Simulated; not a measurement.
**AlPH (doublet): inputs that go wrong at distance Al1–H3 = 1.931 Å**

3 inputs are run for AlPH (doublet) as typed; the log has to tell whether the result can be used and what must change.

Method: the settings change from run to run; program: unnamed code, Gaussian basis.

18 further runs of the same task are left out: 1 for a known fault of the program, 15 that didn't finish, 2 set aside as unsound or not needed.

## 1. The system

The geometry derives from a PBE0/def2-TZVP stationary point (not a proven minimum). One bond is set to the value named and the two fragments are kept rigid.

3 atoms, charge 0, spin multiplicity 2.

Atoms are counted from 1 here; the program's logs count them from 0.

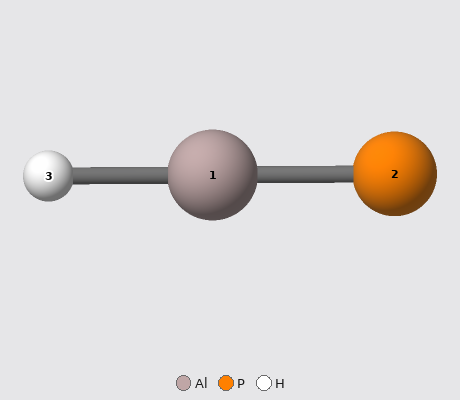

The structure; aluminium light grey, phosphorus orange, hydrogen white; atoms are numbered from 1 in the order of the file.

Coordinates:

```xyz
3

Al    0.0000    0.0000    0.0711
P     0.0000    0.0000   -2.0731
H     0.0000    0.0000    2.0021
```

## 2. Attempt 1

Input file in.yaml:

```yaml
crystal:
  periodic: [false, false, false]
  atoms:
    - {symbol: Al, position_ang: [0.000000, 0.000000, 0.071067]}
    - {symbol: P, position_ang: [0.000000, 0.000000, -2.073133]}
    - {symbol: H, position_ang: [0.000000, 0.000000, 2.002067]}
basis:
  gaussian: {orbitals: cc-pVDZ}
magnetization: {spin_polarized: false, initial_magnetization: 1}
correlation: {method: ccsd_t, electrons: all}
accuracy: high
scf: {omitted_lower_state_checks: [cluster_reference]}
nroots: 3
```

The run is started by

```
$ dft run in.yaml --threads 1 --pin off --events-out ev --progress --plain --max-ram 2393MiB
```

Output:

```text
Error: YAML parse error: error: line 13 column 1: unknown field `nroots`, expected one of crystal, accuracy, basis, kpoints, hamiltonian, magnetization, projection, total_charge, correlation, batch, efield, external_charges, scf, relax, neb, saddle, md, ramp, phonons, dielectric, real_time, elastic, magnetic_configurations, gw, evaluate, workflow, output, checkpoint, execution
  --> <input>:13:1
   |
11 | accuracy: high
12 | scf: {omitted_lower_state_checks: [cluster_reference]}
13 | nroots: 3
   | ^ unknown field `nroots`, expected one of crystal, accuracy, basis, kpoints, hamiltonian, magnetization, projection, total_charge, correlation, batch, efield, external_charges, scf, relax, neb, saddle, md, ramp, phonons, dielectric, real_time, elastic, magnetic_configurations, gw, evaluate, workflow, output, checkpoint, execution
```

It took 0.03 s on 1 thread of Arm Neoverse V2, shared host.

Diagnosis: The run was refused. The input holds a key that the program doesn't read here. To mend it, remove it or spell it as the reference does.

## 3. Attempt 2

Input file in.yaml:

```yaml
crystal:
  periodic: [false, false, false]
  atoms:
    - {symbol: Al, position_ang: [0.000000, 0.000000, 0.071067]}
    - {symbol: P, position_ang: [0.000000, 0.000000, -2.073133]}
    - {symbol: H, position_ang: [0.000000, 0.000000, 2.002067]}
basis:
  gaussian: {orbitals: "6-31G*"}
magnetization: {spin_polarized: false, initial_magnetization: 1}
correlation: {method: sc_nevpt2, electrons: outside_noble_gas, active_space: {window: {electrons: 3, orbitals: 3}, states: [{multiplicity: 2, irrep: 12, weights: [1]}]}}
scf: {lower_state_search: light}
```

The command is unchanged.

Output:

```text
Functional definition: HF
  name "HF"
  cite "Fock, Z. Phys. 61, 126 (1930) doi:10.1007/BF01340294"
  parent pbe
  exchange = exact_x
  correlation = 0
646 factors; integrals over basis functions are off by at most 2.6e-7 eV
mean field evaluation 1: about -15866.6884 eV, gradient 1.1e1 eV
mean field evaluation 2: about -15866.7067 eV, gradient 1.1e1 eV
mean field evaluation 4: about -15867.4705 eV, gradient 1.8e0 eV
mean field evaluation 8: about -15867.5046 eV, gradient 2.2e-1 eV
mean field evaluation 16: about -15867.5061 eV, gradient 3.1e-1 eV
mean field evaluation 32: about -15865.3953 eV, gradient 3.8e-6 eV
mean field -15867.50594701 eV, -583.1200881708 hartree, gradient 9.6e-6 eV, S^2 0.750000; 4 other end points of the search recorded, 0 dependent functions left out
reference -15867.50594701 eV, -583.1200881708 hartree; 15, 14 occupied and 25, 26 virtual orbitals, 646 factors
Error: the irrep 12 is not accepted for these orbitals, which take A1, B1, B2, A2, or 1 to 4
```

Wall time 0.45 s (1 thread of Arm Neoverse V2, shared host).

What is wrong: The run stopped with an error. The symmetry label isn't in the molecule's group. Fix: name an irrep that the log lists.

(Part 1 of 2 ends here.)
